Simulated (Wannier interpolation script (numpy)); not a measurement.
# Spin Hall conductivity of Zr as the cell is strained

Zirconium (Zr) in the hexagonal space group P6₃/mmc, a = 3.232 Å and c = 5.147 Å. Bands with spin–orbit coupling from PBE in Quantum ESPRESSO were turned into Wannier functions on 5 × 5 × 3 k-points and interpolated to 70 × 70 × 42 for the sum, with Fermi occupations at 300 K. In σ^z_xy the upper letter is the direction of the spin, the lower ones those of current and field. The unit, (ħ/e) S/cm, gives half the numbers of ħ/2e. Here x lies along a and z along c. The other runs scale all edges of this cell.

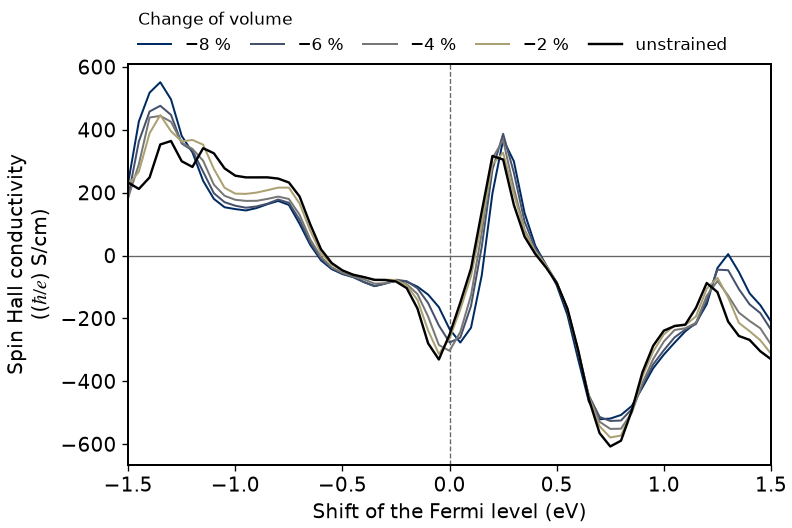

| change of volume | cell volume (Å³) | spin Hall conductivity σ^z_xy at the Fermi level ((ħ/e) S/cm) |
| --- | --- | --- |
| −8 % | 42.84 | −234 |
| −6 % | 43.77 | −277 |
| −4 % | 44.70 | −303 |
| −2 % | 45.63 | −263 |
| unstrained | 46.56 | −251 |

At the Fermi level the spin Hall conductivity σ^z_xy doesn't change in one direction: it is highest, −234 (ħ/e) S/cm, at −8 % and lowest, −303 (ħ/e) S/cm, at −4 %. Each curve has its own Fermi level as zero. The sums over the strained cells run over 75 × 75 × 45 points. The sum holds the intrinsic contribution only, without scattering.

Unless a measurement is named, the values are calculated.

Measured cost of this study's runs, whether or not they are used above (PBE, spin-orbit, Zr, 2 atoms, cutoff 761.9 eV), on shared hosts:

| program | run | k-mesh | hardware | runs | wall time |
| --- | --- | --- | --- | --- | --- |
| Quantum ESPRESSO's pw.x | SCF | 8×8×4 | 4 MPI ranks of Arm Neoverse V1 | 5 | 27 to 28 s each |
| Quantum ESPRESSO's pw.x | states at fixed density | 5×5×3 | 4 MPI ranks of Arm Neoverse V1 | 5 | 1.9 min each |
| Wannier interpolation script | sums over meshes up to 70×70×42 | 5×5×3 | 4 threads of Arm Neoverse V1 | 1 | 30 s |
| Wannier interpolation script | sums over meshes up to 75×75×45 | 5×5×3 | 4 threads of Arm Neoverse V1 | 4 | 29 to 32 s each |

Each time is that of one step. Some steps read the files of earlier runs, which need not all be listed here.
